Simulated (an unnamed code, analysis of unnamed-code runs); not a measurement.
# Li2ZnCl4 (Fd-3m): Li_i (6-fold void), q = 0, part 2 of 2

Wanted: the geometry of Li_i (6-fold void) at charge 0 in Li2ZnCl4 (Fd-3m), and the states that it brings. We take a cell of 56 host atoms with 1 Li put in.

unnamed code; plane-wave PAW DFT, PBEsol; relaxation and single points of a defect supercell.

So far: Set-up; Geometry, PBEsol.

## 3. Single point

Level of this step: plane-wave PAW DFT, PBEsol; single point of a neutral defect supercell on the structure relaxed with PBEsol; PAW set soft_1 (unnamed code).

This run also reports how far each state near the gap is spread, and the spin density at the nuclei.

File q0_M1.point/input.yaml:

```yaml
crystal:
  checkpoint: "../q0_M1.relax_smeared.run"
  host: checkpoint
basis:
  ecutwfc: 420
  xc_grid: 2
hamiltonian:
  xc: pbesol
  pseudopotentials: { kind: paw, paw: { folder: soft_1 }, xc_functional: pbe }
kpoints:
  mp_grid: { grid: [1, 1, 1] }
magnetization:
  spin_polarized: true
  initial_magnetization: 1
  spin_locking: { lock_magnetization: hard }
scf:
  occupations: { method: fermi_dirac, width: 0.01 }
  max_iter: 80
output:
  forces: true
  eigenvalues: true
  charged_corrections:
    epsilon: 3.24
    static_epsilon: 8.04
    defect_position: [0.5, 0.5, 0.753276]
  eigenstates: { localisation: true }
  populations: true
  efg: {}
checkpoint:
  read: "../q0_M1.relax_smeared.run"
  write: "../q0_M1.point.run"
  compress: false
  write_wavefunctions: false
  write_every: 100000
```

Launch:

```bash
> dft run input.yaml --threads 4 --pin off --max-ram 7536MiB --backend cpu --events-out ev --progress --plain --runs-dir out
```

Numbers of over 12 decimals in the logs are rounded to 6 here.

Output:

```text
[...]
crystal.checkpoint: the structure is that of <dir>, a `relax` run, at its step 7: its result, under pbesol at a charge of 0 e; 57 atoms read, 0 with a starting moment; crystal.structure_sha256 for this input is
[...]
Crystal: 57 atoms, lattice volume = 1071.315 Å³
Basis set: ecut = 420 eV, 20863 PW (Γ), exchange–correlation on 144×144×144 points (8 copies of the dense FFT grid, shifted against one another)
Bands: 243, of which v1, the nominal top of the filled ones, is band 186 counted from 1 (185 counted from 0)
Symmetry: 1 space group operations
[...]
k-points: 1
[...]
Starting moments: Σ|m| = 1 μB on 57 of 57 sites; this step starts from the density that it was given
[...]
SCF iter   1: F=—  HF=-63729.058931 eV  |F-HF|=—  |Δ(HF+E_count)|=         —  Δρ=8.42e-7 (↑8.42e-7 ↓8.00e-7)  dr2=4.42e-8  dr2_m=2.87e-10  M=1.000 μB ∫|m|=1.077 μB  β_m=0.30  ethr=3.78e-11  ⟨swp⟩=3.0  Hψ=1184  notcnv=0
[...]
SCF iter   2: F=-63729.058931 eV  HF=-63729.058931 eV  |F-HF|=1.14e-8  |Δ(HF+E_count)|=   7.71e-9  Δρ=6.63e-7 (↑6.63e-7 ↓6.36e-7)  dr2=2.83e-8  dr2_m=1.60e-10  M=1.000 μB ∫|m|=1.077 μB  ethr=1.19e-11  ⟨swp⟩=2.0  Hψ=865  notcnv=0
SCF 1 converged in 2 iterations: F = -63729.058931 eV  dr2 = 2.83e-8
[...]
SCF converged after 2 iterations
Magnetization: 1.0000 μB (186.0000 up, 185.0000 down)
Absolute magnetization: 1.0880 μB (∫|ρ↑−ρ↓|, with the PAW one-centre terms)
[...]
Per-site moments (μB) at R_I (Å): [(0.00288555, 0.950292), (0.00278434, 1.016557), (0.0027915, 1.016411), [... 54 left out ...]
Free energy (F): -63729.058931 eV
[...]
Internal energy: -63729.058899 eV  (E = F + TS)
E sigma→0 (E₀):  -63729.058915 eV
Entropy (-TS):   -0.000032 eV (-0.001 meV/atom)
Fermi energy:    6.323911 (↑ 6.366212, ↓ 4.302991) eV
[...]
--- Forces (eV/Å), atoms counted from 1 ---
  atom   1  Li     0.00185482     0.00239279    -0.00590384
  atom   2  Li     0.00030502    -0.00037064    -0.00085626
  [... 9 atoms left out ...]
  atom  12  Li    -0.00312754    -0.00300694    -0.00582348
  [... 7 atoms left out ...]
  atom  20  Zn     0.00100868    -0.00010840     0.00319337
  [... 1 atom left out ...]
  atom  22  Zn    -0.00172632     0.00167742    -0.00219498
  atom  23  Zn     0.00188914    -0.00147379    -0.00447902
  [... 2 atoms left out ...]
  atom  26  Cl     0.00028735     0.00048520    -0.00019239
  [... 2 atoms left out ...]
  atom  29  Cl     0.00688628     0.00616084     0.00177616
  [... 18 atoms left out ...]
  atom  48  Cl    -0.00479436    -0.00600900     0.00078484
  [... 2 atoms left out ...]
  atom  51  Cl     0.00054163     0.00010229     0.00010797
  [... 5 atoms left out ...]
  atom  57  Li    -0.00046584    -0.00045792    -0.00425485
  max |Σ_I F_I| component: 2.31e-5 eV/Å
--- PAW observables at the nuclei: V_zz in 10²¹ V/m², potentials from the cell's mean, atoms counted from 1 ---
  atom   1  Li V_zz =    +0.100398   η = 0.2480   by run symmetry: allowed
            electrostatic potential = -165.680937 V   contact ρ = 92.947126 e/Å³   contact ρ_s (e/Å³): all electrons +0.032409, valence +0.031555
  [... 20 lines on atoms farther from the defect left out ...]
  atom  12  Li V_zz =    +0.100979   η = 0.2451   by run symmetry: allowed
[...]
atom  20  Zn V_zz =    -4.253515   η = 0.4108   by run symmetry: allowed
[...]
atom  22  Zn V_zz =    +2.151446   η = 0.0399   by run symmetry: allowed
[...]
atom  23  Zn V_zz =    +2.156787   η = 0.0293   by run symmetry: allowed
[...]
atom  26  Cl V_zz =    +9.715681   η = 0.3753   by run symmetry: allowed
[...]
atom  29  Cl V_zz =   +10.335423   η = 0.3596   by run symmetry: allowed
[...]
atom  48  Cl V_zz =   +10.330283   η = 0.3584   by run symmetry: allowed
[...]
atom  51  Cl V_zz =    +9.715326   η = 0.3734   by run symmetry: allowed
[...]
atom  57  Li V_zz =    +0.045648   η = 0.8303   by run symmetry: allowed
[...]
--- Band table (eV) ---
[...]
--- Löwdin populations: 57 sites ---
  site symbol       q [e]    m [muB]
     0     Li      2.3466     0.0151
     1     Li      2.3595     0.0104
  [... 9 atoms left out ...]
    11     Li      2.3466     0.0151
  [... 7 atoms left out ...]
    19     Zn     10.7155     0.1059
  [... 1 atom left out ...]
    21     Zn     10.6431     0.0376
    22     Zn     10.6432     0.0376
  [... 2 atoms left out ...]
    25     Cl      7.5907     0.0059
  [... 2 atoms left out ...]
    28     Cl      7.5916     0.0122
  [... 18 atoms left out ...]
    47     Cl      7.5918     0.0121
  [... 2 atoms left out ...]
    50     Cl      7.5907     0.0059
  [... 5 atoms left out ...]
    56     Li      2.3627     0.0126
  spilling = 0.006892 (of n_electrons = 371.000000)
```

The job ended after 16 s (4 threads of Arm Neoverse V1, shared host; peak memory 1.6 GiB; 60 s of CPU time).

States next to the filling edge at the first k-point, on the run's own zero (eigenstates.tsv). The participation number counts the atoms that a state is spread over, of 57; bands count from 0.

```
spin  band  energy (eV)  occupation  participation  largest share on  share
down   179        2.033        1.00           19.7              Cl50   0.09
down   180        2.051        1.00           24.0              Cl53   0.07
down   181        2.057        1.00           18.9              Cl39   0.11
down   182        2.213        1.00           36.0              Cl39   0.04
down   183        2.226        1.00           35.9              Cl45   0.04
down   184        2.232        1.00           35.7              Cl36   0.04
down   185        6.369        0.00           35.3              Zn20   0.07
down   186        6.537        0.00           32.5              Zn20   0.07
down   187        7.905        0.00            8.7              Zn20   0.28
down   188        8.065        0.00            8.3              Zn23   0.26
down   189        8.066        0.00           17.1              Zn22   0.14
  up   180        2.044        1.00           23.8              Cl53   0.08
  up   181        2.049        1.00           18.9              Cl39   0.10
  up   182        2.205        1.00           36.0              Cl39   0.04
  up   183        2.218        1.00           36.0              Cl45   0.04
  up   184        2.225        1.00           35.7              Cl36   0.04
  up   185        6.279        1.00           31.7              Zn20   0.09
  up   186        6.453        0.00           30.4              Zn22   0.08
  up   187        7.810        0.00            8.8              Zn20   0.28
  up   188        8.018        0.00            8.5              Zn23   0.29
  up   189        8.018        0.00            9.8              Zn22   0.27
  up   190        8.086        0.00            8.4              Zn19   0.22
```

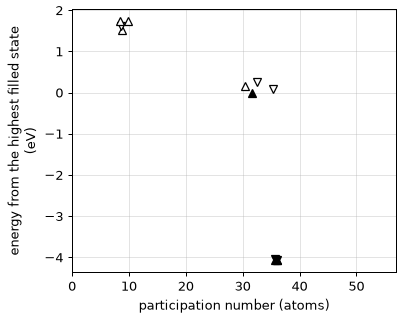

States next to the filling edge at the first k-point: energy against spread. Filled marks are occupied, open marks empty; triangles up and down are the spins.

Under PBEsol at the zone centre alone, the highest filled state is spin up, spread over 32 of 57 atoms, and the lowest empty one, 0.09 eV above it, is spin down, spread over 35 of 57 atoms.

Valence electrons by atom (Löwdin), nearest atoms first, with the excess over far atoms of the same element, which can also hold differences between inequivalent host sites (the log counts sites from 0):

```
atom  distance from the centre (Å)  electrons  excess
Li57                          0.09      2.363   0.004
Cl26                          2.21      7.591  -0.006
Cl51                          2.21      7.591  -0.006
Cl48                          2.28      7.592  -0.005
Cl29                          2.29      7.592  -0.005
Li12                          2.74      2.347  -0.012
 Li1                          2.74      2.347  -0.012
Zn20                          2.85     10.716   0.060
```

The largest moments in the atoms' spheres: Zn20 0.04, Zn19 0.03, Zn18 0.03, Zn17 0.03, Zn23 0.02, Zn22 0.02 μB.

Isotropic hyperfine couplings from the contact spin densities (Fermi contact term with core polarisation, no dipolar part), the largest:

```
atom  isotope  distance from the centre (Å)  contact spin density (e/Å³)  A (MHz)
Zn20     67Zn                          2.85                         8.48    352.1
Zn19     67Zn                          5.73                         5.50    228.5
Zn18     67Zn                          5.74                         5.50    228.4
Zn17     67Zn                          7.66                         5.36    222.6
Zn23     67Zn                          3.67                         3.23    134.2
Zn22     67Zn                          3.66                         3.23    134.1
Zn21     67Zn                          6.23                         2.68    111.1
Zn24     67Zn                          6.22                         2.67    111.1
Cl38     35Cl                          4.39                        0.995     64.6
Cl43     35Cl                          4.39                        0.994     64.6
```

## 4. A variation

The first relaxation is repeated from another random start, with a change in its input.

File q0_M1.try0/input.yaml:

```yaml
crystal:
  lattice:
    - [10.23227833, 0.0, 0.0]
    - [0.0, 10.23227833, 0.0]
    - [0.0, 0.0, 10.23227833]
  atoms:
    - { symbol: Li, position: [0.375, 0.375, 0.625] }
    - { symbol: Li, position: [0.375, 0.875, 0.125] }
[... 9 atom lines left out ...]
    - { symbol: Li, position: [0.625, 0.625, 0.625] }
[... 7 atom lines left out ...]
    - { symbol: Zn, position: [0.5, 0.5, 0.0] }
[... 1 atom line left out ...]
    - { symbol: Zn, position: [0.25, 0.75, 0.75] }
    - { symbol: Zn, position: [0.75, 0.25, 0.75] }
[... 2 atom lines left out ...]
    - { symbol: Cl, position: [0.37837204, 0.62162796, 0.62162796] }
[... 2 atom lines left out ...]
    - { symbol: Cl, position: [0.37162796, 0.37162796, 0.87162796] }
[... 3 atom lines left out ...]
    - { symbol: Cl, position: [0.37837204, 0.37837204, 0.37837204] }
[... 14 atom lines left out ...]
    - { symbol: Cl, position: [0.62837204, 0.62837204, 0.87162796] }
[... 2 atom lines left out ...]
    - { symbol: Cl, position: [0.62162796, 0.37837204, 0.62162796] }
[... 4 atom lines left out ...]
    - { symbol: Cl, position: [0.62162796, 0.62162796, 0.37837204] }
    - { symbol: Li, position: [0.5, 0.5, 0.753276] }
  host:
    repeats: [1, 1, 1]
    atoms:
      - { symbol: Li, position: [0.375, 0.375, 0.625] }
      - { symbol: Li, position: [0.375, 0.875, 0.125] }
      # ... 54 more atoms of the perfect host
basis:
  ecutwfc: 420
  xc_grid: 2
hamiltonian:
  xc: pbesol
  pseudopotentials: { kind: paw, paw: { folder: soft_1 }, xc_functional: pbe }
kpoints:
  mp_grid: { grid: [1, 1, 1] }
magnetization:
  spin_polarized: true
  initial_magnetization: 1
  spin_locking: { lock_magnetization: hard }
scf:
  occupations: { method: fermi_dirac, width: 0.01 }
  max_iter: 80
output:
  forces: true
  charged_corrections:
    epsilon: 3.24
    static_epsilon: 8.04
    defect_position: [0.5, 0.5, 0.753276]
relax:
  f_tol: 0.01
  max_steps: 40
  random_displacement: { amplitude: 0.2, seed: 6029 }
```

Output:

```text
[...]
Crystal: 57 atoms, lattice volume = 1071.315 Å³
Basis set: ecut = 420 eV, 20863 PW (Γ), exchange–correlation on 144×144×144 points (8 copies of the dense FFT grid, shifted against one another)
Bands: 243, of which v1, the nominal top of the filled ones, is band 186 counted from 1 (185 counted from 0)
Symmetry: 1 space group operations
k-points: 1
[...]
Starting moments: Σ|m| = 1 μB on 57 of 57 sites
[...]
SCF iter   1: F=—  HF=-63742.935145 eV  |F-HF|=—  |Δ(HF+E_count)|=         —  Δρ=4.32e-2 (↑4.19e-2 ↓4.32e-2)  dr2=5.18e1  dr2_m=3.68e-2  M=1.000 μB ∫|m|=1.007 μB  β_m=0.30  ethr=3.10e-3  ⟨swp⟩=7.0  Hψ=2416  notcnv=0  defer=94
[...]
SCF iter  12: F=-63724.380550 eV  HF=-63724.380550 eV  |F-HF|=1.12e-7  |Δ(HF+E_count)|=   9.54e-7  Δρ=1.16e-6 (↑1.16e-6 ↓1.05e-6)  dr2=7.50e-8  dr2_m=7.25e-10  M=1.000 μB ∫|m|=1.076 μB  ethr=1.89e-10  ⟨swp⟩=3.0  Hψ=1084  notcnv=0
SCF 1 converged in 12 iterations: F = -63724.380550 eV  dr2 = 7.50e-8
[...]
relax step   1: F+E_penalty+E_count = -63724.38054988 eV  Δ(F+E_penalty+E_count) = +0.000e0 eV  max|allowed force component| = 2.045e0 eV/Å  Δτ_max = 0.0000 Å  (12 SCF iters, dr2 threshold 2.50e-6 eV, accepted)
[...]
relax step   2: F+E_penalty+E_count = -63727.38905405 eV  Δ(F+E_penalty+E_count) = -3.009e0 eV  max|allowed force component| = 9.625e-1 eV/Å  Δτ_max = 0.1995 Å  (8 SCF iters, dr2 threshold 1.00e-4 eV, accepted)
[...]
relax step   5: F+E_penalty+E_count = -63729.05879098 eV  Δ(F+E_penalty+E_count) = -7.331e-3 eV  max|allowed force component| = 1.870e-2 eV/Å  Δτ_max = 0.0433 Å  (8 SCF iters, dr2 threshold 1.60e-7 eV, accepted)
[...]
relax step   7: F+E_penalty+E_count = -63729.05951087 eV  Δ(F+E_penalty+E_count) = -1.378e-4 eV  max|allowed force component| = 3.281e-3 eV/Å  Δτ_max = 0.0039 Å  (7 SCF iters, accepted)
NSCF: frozen V_eff on 1 k-points
[...]
SCF converged after 7 iterations
Stability checked in part: among states of this total moment the steps that led to this state did not find it unstable. No probe was made; neither looks for a lower state of another moment (fixed_total_moment; see scf.lower_state_search)
Magnetization: 1.0000 μB (186.0000 up, 185.0000 down)
Absolute magnetization: 1.0881 μB (∫|ρ↑−ρ↓|, with the PAW one-centre terms)
[...]
Per-site moments (μB) at R_I (Å): [(0.00288626, 0.947554), (0.00275271, 1.014703), (0.00275291, 1.014702), [... 54 left out ...]
Free energy (F): -63729.059511 eV
[...]
Internal energy: -63729.059469 eV  (E = F + TS)
E sigma→0 (E₀):  -63729.059490 eV
Entropy (-TS):   -0.000041 eV (-0.001 meV/atom)
Fermi energy:    6.326489 (↑ 6.367758, ↓ 4.303054) eV
[...]
--- Forces (eV/Å), atoms counted from 1 ---
  atom   1  Li     0.00050953     0.00066467    -0.00059379
  atom   2  Li     0.00020597     0.00051701    -0.00048195
  [... 9 atoms left out ...]
  atom  12  Li    -0.00059195    -0.00066383    -0.00059551
  [... 7 atoms left out ...]
  atom  20  Zn     0.00017066     0.00021885    -0.00271865
  [... 1 atom left out ...]
  atom  22  Zn     0.00039916    -0.00032412    -0.00064717
  atom  23  Zn    -0.00051642     0.00030717    -0.00056641
  [... 2 atoms left out ...]
  atom  26  Cl     0.00039422    -0.00054310    -0.00129108
  [... 2 atoms left out ...]
  atom  29  Cl     0.00198702     0.00179782     0.00328131
  [... 18 atoms left out ...]
  atom  48  Cl    -0.00190094    -0.00192099     0.00327724
  [... 2 atoms left out ...]
  atom  51  Cl    -0.00051547     0.00062790    -0.00145787
  [... 5 atoms left out ...]
  atom  57  Li     0.00019720    -0.00016943     0.00158065
  max |Σ_I F_I| component: 3.28e-6 eV/Å
--- Band table (eV) ---
[...]
--- Relaxed structure (7 steps of the walk, 7 accepted, 0 SCFs on fresh bases) ---
  F+E_penalty+E_count = -63729.05951087 eV   max|allowed force component| = 3.281e-3 eV/Å
  atoms:
    - { symbol: Li, position: [0.350099, 0.351447, 0.582748] }
    - { symbol: Li, position: [0.370916, 0.879100, 0.123716] }
    [... 9 atoms left out ...]
    - { symbol: Li, position: [0.646560, 0.647945, 0.582737] }
    [... 7 atoms left out ...]
    - { symbol: Zn, position: [0.498309, 0.499689, 0.028952] }
    [... 1 atom left out ...]
    - { symbol: Zn, position: [0.245094, 0.752940, 0.748590] }
    - { symbol: Zn, position: [0.751558, 0.246474, 0.748587] }
    [... 2 atoms left out ...]
    - { symbol: Cl, position: [0.378207, 0.619842, 0.616799] }
    [... 2 atoms left out ...]
    - { symbol: Cl, position: [0.371458, 0.372845, 0.882312] }
    [... 18 atoms left out ...]
    - { symbol: Cl, position: [0.625175, 0.626556, 0.882328] }
    [... 2 atoms left out ...]
    - { symbol: Cl, position: [0.618434, 0.379579, 0.616815] }
    [... 5 atoms left out ...]
    - { symbol: Li, position: [0.498307, 0.499721, 0.758287] }
```

Run time: 94 s. Hardware: 4 threads; peak memory 1.7 GiB.

The change under test: another random start. Keys that steer the run, such as step limits, occupations and the start, can differ too, as the input shows.

Step by step:

```
step  energy less that of the first step (eV)  largest force component (eV/Å)
   1                                   0.0000                          2.0453
   2                                  -3.0085                          0.9625
   3                                  -4.3204                          0.3921
   4                                  -4.6709                          0.0506
   5                                  -4.6782                          0.0187
   6                                  -4.6788                          0.0123
   7                                  -4.6790                          0.0033
```

The atoms that moved most (Å, from the sites as typed, ahead of the random displacement, the mean shift of all atoms taken out):

```
atom      dx      dy      dz  length
Li12   0.238   0.238  -0.398   0.521
 Li1  -0.238  -0.238  -0.398   0.521
Zn20   0.000   0.000   0.331   0.331
Cl48  -0.016  -0.016   0.144   0.146
Cl29   0.015   0.015   0.144   0.146
Cl38  -0.087   0.087   0.076   0.145
Cl43   0.087  -0.087   0.076   0.145
Cl56  -0.020  -0.020  -0.134   0.137
```

With the change (another random start) the relaxation ends 0.001 eV below the first, level with it.

From the caveats of place-levels on the PBEsol run of this state at the zone centre alone, each cut to its opening words:

- charge 0 (1 μB): its only k-point is the zone centre, where a defect's energies can be off by tenths of an eV or more
- charge 0 (1 μB): its displacements don't fall off away from the defect: farther atoms stand 0.056 Å off the host's places
- charge 0 (1 μB): flagged: stability check not made

The relaxation ends 82 meV an atom lower than the displaced start, with a largest force component of 0.0033 eV/Å.

## 5. Results

```json
{
 "charge": "0",
 "total moment": "1.00 μB, locked in the input",
 "energy gained in the first finished relaxation of this state as set up": "1.23 eV, from the start as set up",
 "largest displacement from the places given at the start": "0.52 Å",
 "neighbours of Li57": "Cl 2.23, Cl 2.23, Cl 2.26, Cl 2.26, Zn 2.76, Li 2.80, Li 2.80 Å",
 "highest filled state at the first k-point": "spin up, spread over 32 of 57 atoms",
 "lowest empty state at the first k-point": "0.09 eV above it, spin down, spread over 35 of 57 atoms"
}
```

In words: At charge 0 the cell relaxes by 1.23 eV from its start (a figure that depends in part on that start) in its first finished relaxation; after the last one (PBEsol) atoms stand up to 0.52 Å from the places given at the start; at the first k-point the highest filled state is spread over 32 of 57 atoms and the lowest empty one lies 0.09 eV above it. place-levels (PBEsol) holds charge 0 at 1 μB, and puts (0/−1) at 3.81 eV above the valence top, with a gap of 4.19 eV. The energy fell by 1.227 eV from the randomly displaced start; against the sites as typed, Li12 ends farthest off, by 0.52 Å, once the mean shift is taken out. Under PBEsol the spin or a carrier reads as spread out; as far as it is, those hyperfine couplings shrink as the cell grows and aren't those of a centre alone. With the change (another random start) the relaxation ends 0.001 eV below the first, level with it. Keep in mind: sampling at the zone centre alone can move energies of charged and open-shell states by tenths of an eV or more in cells of this size; PBEsol makes the gap too small and tends to spread out bound carriers.

[Logs are printed without paths, hosts, clocks, repeated set-up lines and the standing remarks that a program may print on its own settings, such as how far it seeks lower states.]

[Hosts, paths, dates, database ids (printed as entryN), source tags and the programs' standing remarks are cut or masked in the printed files.]

[A defect's name tells the site on which it was built; relaxed atoms can leave that site.]

[For some hosts the program warned that the k-mesh of the response run may be too coarse for force constants and the static dielectric constant; such warnings are not shown here.]
